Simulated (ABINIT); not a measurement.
# SnGe2Cl: positron calculation (part 1 of 2)

System: SnGe2Cl (P4mm, 4 atoms in the cell).
Method: Kohn-Sham DFT of a periodic cell, PBE, JTH PAW PBE v2.0 sp, no spin polarisation (ABINIT 10.8.3).

The structure was made by swapping elements on the sites of another compound; it need not be a known phase.

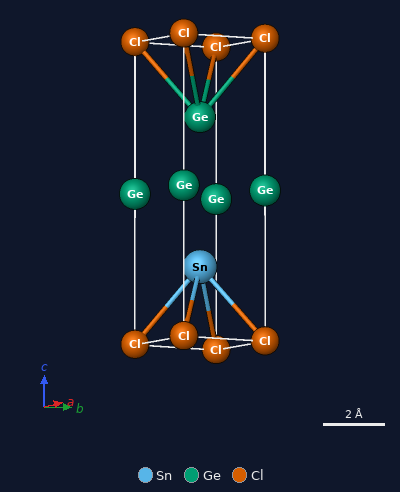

The input geometry (ball-and-stick view of the cell of the calculation, seen at an oblique angle). An atom can appear more than once, as a periodic image.

**The input**
```
ndtset 2

pp_dirpath "./"
pseudos "Sn.GGA_PBE-JTH_sp.xml, Ge.GGA_PBE-JTH.xml, Cl.GGA_PBE-JTH.xml"

acell 5.9536632438 5.9536632438 19.1100821079
rprim
     1.0000000000     0.0000000000     0.0000000000
     0.0000000000     1.0000000000     0.0000000000
     0.0000000000     0.0000000000     1.0000000000
ntypat 3
znucl 50 32 17
natom 4
typat 1 2 2 3
xred
            1/2            1/2   0.2524080000
            0.0            0.0   0.4986769900
            1/2            1/2   0.7471950100
            0.0            0.0   0.0017200000

ecut 25.0
pawecutdg 47.0

ixc 11

nstep 80

iomode 3
prteig 0
prtebands 0
prtwf 0

kptopt1 1
ngkpt1 6 6 2
nshiftk1 1
shiftk1 0.0 0.0 0.0
nband1 24
occopt1 3
tsmear1 0.00183747
tolvrs1 1.0e-10
prtden1 1

positron2 1
ixcpositron2 11
getden2 1
kptopt2 0
nkpt2 1
kpt2 0.0 0.0 0.0
nband2 1
occopt2 2
occ2 1.0
posocc2 1.0
toldfe2 1.0e-7
nline2 10
nnsclo2 2
optforces2 0
optstress2 0
prtden2 0
```

Run on 1 thread of Arm Neoverse V1, 24 GiB of memory available, shared host.

Run as:
```bash
abinit run.abi > log 2>&1
```

**Log**
```
.Version 10.8.3 of ABINIT
 DATASET    1 : space group P4 m m (# 99); Bravais tP (primitive tetrag.)
================================================================================
 Values of the parameters that define the memory need for DATASET  1.
     intxc =       0    ionmov =       0      iscf =      17    lmnmax =      18
     lnmax =       6     mgfft =      90  mpssoang =       3    mqgrid =    5898
     natom =       4  nloc_mem =       2    nspden =       1   nspinor =       1
    nsppol =       1      nsym =       8    n1xccc =       1    ntypat =       3
    occopt =       3   xclevel =       2
       mpw =        4070          nfft =       81000          nkpt =          20
 PAW method is used; the additional fine FFT grid is defined by:
   mgfftf=       120    nfftf =    192000
================================================================================
================================================================================

 DATASET    2 : space group P4 m m (# 99); Bravais tP (primitive tetrag.)
================================================================================
 Values of the parameters that define the memory need for DATASET  2.
     intxc =       0    ionmov =       0      iscf =      17    lmnmax =      18
     lnmax =       6     mgfft =      90  mpssoang =       3    mqgrid =    5898
     natom =       4  nloc_mem =       2    nspden =       1   nspinor =       1
    nsppol =       1      nsym =       8    n1xccc =       1    ntypat =       3
    occopt =       2   xclevel =       2
       mpw =        2030          nfft =       81000          nkpt =           1
 PAW method is used; the additional fine FFT grid is defined by:
   mgfftf=       120    nfftf =    192000
================================================================================
================================================================================

--------------------------------------------------------------------------------
------------- Echo of variables that govern the present computation ------------
--------------------------------------------------------------------------------
 -outvars: echo values of preprocessed input variables --------
            acell      5.9536632438E+00  5.9536632438E+00  1.9110082108E+01 Bohr
              amu      1.18710000E+02  7.26100000E+01  3.54527000E+01
             ecut      2.50000000E+01 Hartree
           getden1          0
           getden2          1
              ixc          11
      ixcpositron1          1
      ixcpositron2         11
           jdtset        1    2
           kptopt1          1
           kptopt2          0
         kptrlatt        6    0    0      0    6    0      0    0    2
          kptrlen1     3.57219795E+01
          kptrlen2     3.00000000E+01
            natom           4
            nband1         24
            nband2          1
           ndtset           2
            ngfft          30      30      90
          ngfftdg          40      40     120
             nkpt1         20
             nkpt2          1
            nline1          4
            nline2         10
           nnsclo1          0
           nnsclo2          2
            nstep          80
             nsym           8
           ntypat           3
           occopt1          3
           occopt2          2
        optforces1          2
        optforces2          0
        optstress1          1
        optstress2          0
        pawecutdg      4.70000000E+01 Hartree
         positron1          0
         positron2          1
           prtden1          1
           prtden2          0
        prtebands           0
           prteig           0
            prtwf           0
           shiftk1     0.00000000E+00  0.00000000E+00  0.00000000E+00
           shiftk2     5.00000000E-01  5.00000000E-01  5.00000000E-01
          spgroup          99
           toldfe1     0.00000000E+00 Hartree
           toldfe2     1.00000000E-07 Hartree
           tolvrs1     1.00000000E-10
           tolvrs2     0.00000000E+00
           tsmear1     1.83747000E-03 Hartree
           tsmear2     1.00000000E-02 Hartree
            typat      1  2  2  3
           useylm           1
           xangst      1.5752714539E+00  1.5752714539E+00  2.5525061746E+00
                       0.0000000000E+00  0.0000000000E+00  5.0429308743E+00
                       1.5752714539E+00  1.5752714539E+00  7.5560991595E+00
                       0.0000000000E+00  0.0000000000E+00  1.7393706302E-02
            xcart      2.9768316219E+00  2.9768316219E+00  4.8235376047E+00
                       0.0000000000E+00  0.0000000000E+00  9.5297582242E+00
                       2.9768316219E+00  2.9768316219E+00  1.4278957992E+01
                       0.0000000000E+00  0.0000000000E+00  3.2869341226E-02
             xred      5.0000000000E-01  5.0000000000E-01  2.5240800000E-01
                       0.0000000000E+00  0.0000000000E+00  4.9867699000E-01
                       5.0000000000E-01  5.0000000000E-01  7.4719501000E-01
                       0.0000000000E+00  0.0000000000E+00  1.7200000000E-03
            znucl       50.00000   32.00000   17.00000

================================================================================

 chkinp: Checking input parameters for consistency, jdtset=   1.

 chkinp: Checking input parameters for consistency, jdtset=   2.

================================================================================
== DATASET  1 ==================================================================

--- !DatasetInfo
iteration_state: {dtset: 1, }
dimensions: {natom: 4, nkpt: 20, mband: 24, nsppol: 1, nspinor: 1, nspden: 1, mpw: 4070, }
cutoff_energies: {ecut:  25.0, pawecutdg:  47.0, }
electrons: {nelect:   3.90000000E+01, charge:   0.00000000E+00, occopt:   3.00000000E+00, tsmear:   1.83747000E-03, }
meta: {optdriver: 0, ionmov: 0, optcell: 0, iscf: 17, paral_kgb: 0, }
...

 Exchange-correlation functional for the present dataset will be:
  GGA: Perdew-Burke-Ernzerhof functional - ixc=11
  J.P.Perdew, K.Burke, M.Ernzerhof, PRL 77, 3865 (1996)

 Real(R)+Recip(G) space primitive vectors, cartesian coordinates (Bohr,Bohr^-1):
 R(1)=  5.9536632  0.0000000  0.0000000  G(1)=  0.1679638  0.0000000  0.0000000
 R(2)=  0.0000000  5.9536632  0.0000000  G(2)=  0.0000000  0.1679638  0.0000000
 R(3)=  0.0000000  0.0000000 19.1100821  G(3)=  0.0000000  0.0000000  0.0523284
 Unit cell volume ucvol=  6.7737800E+02 bohr^3
 Angles (23,13,12)=  9.00000000E+01  9.00000000E+01  9.00000000E+01 degrees

 Coarse grid specifications (used for wave-functions):

 getcut: wavevector=  0.0000  0.0000  0.0000  ngfft=  30  30  90
         ecut(hartree)=     25.000   => boxcut(ratio)=   2.09240

 Fine grid specifications (used for densities):

 getcut: wavevector=  0.0000  0.0000  0.0000  ngfft=  40  40 120
         ecut(hartree)=     47.000   => boxcut(ratio)=   2.03472

--- Pseudopotential description ------------------------------------------------
- pspini: atom type   1  psp file is ./Sn.GGA_PBE-JTH_sp.xml
 Pseudopotential format is: paw10
 basis_size (lnmax)=  5 (lmn_size= 13), orbitals=   0   0   1   1   2
 Spheres core radius: rc_sph= 2.70161971
 Shapefunction is SIN type: shapef(r)=[sin(pi*r/rshp)/(pi*r/rshp)]**2
 Radius for shape functions =  2.11181860
 Compensation charge density is not taken into account in XC energy/potential

- pspini: atom type   2  psp file is ./Ge.GGA_PBE-JTH.xml
 Pseudopotential format is: paw10
 basis_size (lnmax)=  6 (lmn_size= 18), orbitals=   0   0   1   1   2   2
 Spheres core radius: rc_sph= 2.30476891
 Shapefunction is SIN type: shapef(r)=[sin(pi*r/rshp)/(pi*r/rshp)]**2
 Radius for shape functions =  1.99988291
 Compensation charge density is not taken into account in XC energy/potential

- pspini: atom type   3  psp file is ./Cl.GGA_PBE-JTH.xml
 Pseudopotential format is: paw10
 basis_size (lnmax)=  4 (lmn_size=  8), orbitals=   0   0   1   1
 Spheres core radius: rc_sph= 1.80364889
 Shapefunction is SIN type: shapef(r)=[sin(pi*r/rshp)/(pi*r/rshp)]**2
 Radius for shape functions =  1.25423680
 Compensation charge density is not taken into account in XC energy/potential

   2.85753338E+03                                ecore*ucvol(ha*bohr**3)
--------------------------------------------------------------------------------

================================================================================

--- !BeginCycle
iteration_state: {dtset: 1, }
solver: {iscf: 17, nstep: 80, nline: 4, wfoptalg: 10, }
tolerances: {tolvrs: 1.00E-10, }
...

     iter   Etot(hartree)      deltaE(h)  residm     nres2
 ETOT  1  -208.00983680251    -2.080E+02 6.033E+00 1.151E+01
 ETOT  2  -209.98437504526    -1.975E+00 4.992E-01 2.242E+01
 ETOT  3  -209.90755918386     7.682E-02 5.983E-02 9.414E+00
 ETOT  4  -209.86591770287     4.164E-02 3.197E-02 1.843E+00
 ETOT  5  -209.85550437031     1.041E-02 3.531E-02 2.435E-01
 ETOT  6  -209.85570266200    -1.983E-04 8.248E-03 3.632E-01
 ETOT  7  -209.85276501539     2.938E-03 1.215E-02 1.801E-02
 ETOT  8  -209.85305086229    -2.858E-04 7.627E-04 6.297E-03
 ETOT  9  -209.85301737764     3.348E-05 1.341E-03 2.890E-03
 ETOT 10  -209.85302475857    -7.381E-06 1.168E-03 1.906E-03
 ETOT 11  -209.85302350646     1.252E-06 9.627E-04 1.542E-03
 ETOT 12  -209.85302112347     2.383E-06 4.081E-04 4.848E-04
 ETOT 13  -209.85301984817     1.275E-06 1.019E-03 1.195E-04
 ETOT 14  -209.85301949813     3.500E-07 2.413E-04 1.904E-05
 ETOT 15  -209.85301946240     3.574E-08 9.192E-04 1.989E-06
 ETOT 16  -209.85301946175     6.448E-10 2.130E-04 6.770E-07
 ETOT 17  -209.85301945996     1.791E-09 7.227E-04 7.172E-09
 ETOT 18  -209.85301945998    -2.154E-11 1.629E-04 1.504E-09
 ETOT 19  -209.85301945999    -4.718E-12 5.061E-04 3.655E-10
 ETOT 20  -209.85301945999    -2.274E-12 1.118E-04 1.708E-11

 At SCF step   20       nres2   =  1.71E-11 < tolvrs=  1.00E-10 =>converged.

 Cartesian components of stress tensor (hartree/bohr^3)
  sigma(1 1)=  7.28360768E-05  sigma(3 2)=  0.00000000E+00
  sigma(2 2)=  7.28360768E-05  sigma(3 1)=  0.00000000E+00
  sigma(3 3)=  2.56494053E-04  sigma(2 1)=  0.00000000E+00

--- !ResultsGS
iteration_state: {dtset: 1, }
comment   : Summary of ground state results
lattice_vectors:
- [  5.9536632,   0.0000000,   0.0000000, ]
- [  0.0000000,   5.9536632,   0.0000000, ]
- [  0.0000000,   0.0000000,  19.1100821, ]
lattice_lengths: [   5.95366,    5.95366,   19.11008, ]
lattice_angles: [ 90.000,  90.000,  90.000, ] # degrees, (23, 13, 12)
lattice_volume:   6.7737800E+02
convergence: {deltae: -2.274E-12, res2:  1.708E-11, residm:  1.118E-04, diffor: null, }
etotal    :  -2.09853019E+02
entropy   :   0.00000000E+00
fermie    :   1.55683819E-01
cartesian_stress_tensor: # hartree/bohr^3
- [  7.28360768E-05,   0.00000000E+00,   0.00000000E+00, ]
- [  0.00000000E+00,   7.28360768E-05,   0.00000000E+00, ]
- [  0.00000000E+00,   0.00000000E+00,   2.56494053E-04, ]
pressure_GPa:  -3.9440E+00
xred      :
- [  5.0000E-01,   5.0000E-01,   2.5241E-01, Sn]
- [  0.0000E+00,   0.0000E+00,   4.9868E-01, Ge]
- [  5.0000E-01,   5.0000E-01,   7.4720E-01, Ge]
- [  0.0000E+00,   0.0000E+00,   1.7200E-03, Cl]
cartesian_forces: # hartree/bohr
- [ -0.00000000E+00,  -0.00000000E+00,  -1.22780482E-02, ]
- [ -0.00000000E+00,  -0.00000000E+00,   1.06523522E-02, ]
- [ -0.00000000E+00,  -0.00000000E+00,   1.19921233E-04, ]
- [ -0.00000000E+00,  -0.00000000E+00,   1.50577476E-03, ]
force_length_stats: {min:   1.19921233E-04, max:   1.22780482E-02, mean:   6.13902411E-03, }
...

 Integrated electronic density in atomic spheres:
 ------------------------------------------------
 Atom  Sphere_radius  Integrated_density
    1        2.70162          2.24282754
    2        2.30477         12.05968083
    3        2.30477         11.95637970
    4        1.80365          4.31436468

================================================================================

 ----iterations are completed or convergence reached----

 Mean square residual over all n,k,spin=   33.260E-08; max=  11.181E-05
 reduced coordinates (array xred) for    4 atoms
       0.500000000000      0.500000000000      0.252408000000
       0.000000000000      0.000000000000      0.498676990000
       0.500000000000      0.500000000000      0.747195010000
       0.000000000000      0.000000000000      0.001720000000
 rms dE/dt=  9.0066E-02; max dE/dt=  2.3672E-01; dE/dt below (all hartree)
    1       0.000000000000      0.000000000000      0.236720060990
    2       0.000000000000      0.000000000000     -0.201481774058
    3       0.000000000000      0.000000000000     -0.000206153107
    4       0.000000000000      0.000000000000     -0.026689927798

 cartesian coordinates (angstrom) at end:
    1      1.57527145393621     1.57527145393621     2.55250617460438
    2      0.00000000000000     0.00000000000000     5.04293087425171
    3      1.57527145393621     1.57527145393621     7.55609915952973
    4      0.00000000000000     0.00000000000000     0.01739370630218
```

Time and hardware: the ABINIT run behind this (4 atoms in its input) needed 1.9 min on one thread of Arm Neoverse V1. The machine was shared with other jobs, which can slow a run.
